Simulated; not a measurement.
# Where the states of square CdCl₂ monolayer lie

Square CdCl₂ monolayer, a = 3.894 Å in the plane. A PBEsol calculation by the program (a plane-wave cutoff of 420 eV and 8 × 8 × 1 k-points). The curves are smoothed (Gaussian, σ = 0.15 eV). Zero is the top of the valence band. Much of the empty weight without a curve is what the projection leaves unassigned; the run counts them as Cd 5p, though other empty shells have a part in them.

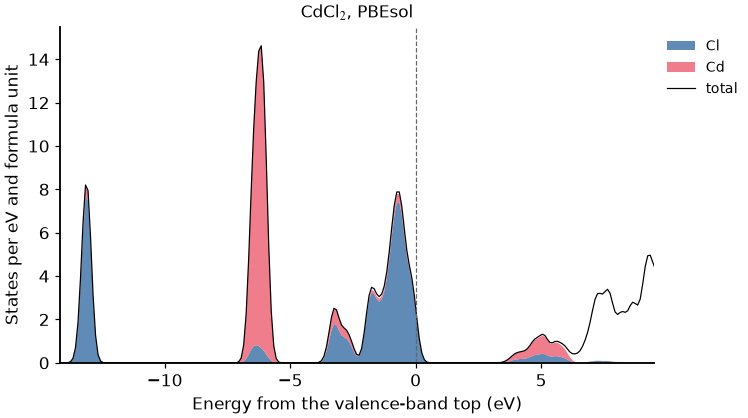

At the top of the valence band, within 1 eV of its edge, the states are nearly all Cl 3p (94 %). A gap of 3.7 eV follows; the lowest empty states (up to 1.5 eV above the edge) are mainly Cd 5s (63 %) with Cl 3p (27 %). The filled states in the plot form three groups, at least 2.2 eV from each other: 12 electrons per formula unit between −3.6 and 0.0 eV (Cl 3p leads), 10 electrons per formula unit between −6.8 and −5.8 eV (Cd 4d leads) and 4 electrons per formula unit between −13.6 and −12.9 eV (Cl 3s leads). The highest peak of filled states in the plot, at about −6.2 eV, is almost purely Cd 4d (94 %).

PBEsol puts filled localised shells such as Cd 4d too high; measured ones lie deeper as a rule. PBEsol as a rule gives too small a gap.

Measured cost: 12 s on 8 threads of Arm Neoverse N1, shared host (SCF, states at listed k-points, fields at the nuclei and DOS, PBEsol, CdCl2, 3 atoms, k-mesh 8×8×1, cutoff 420 eV).
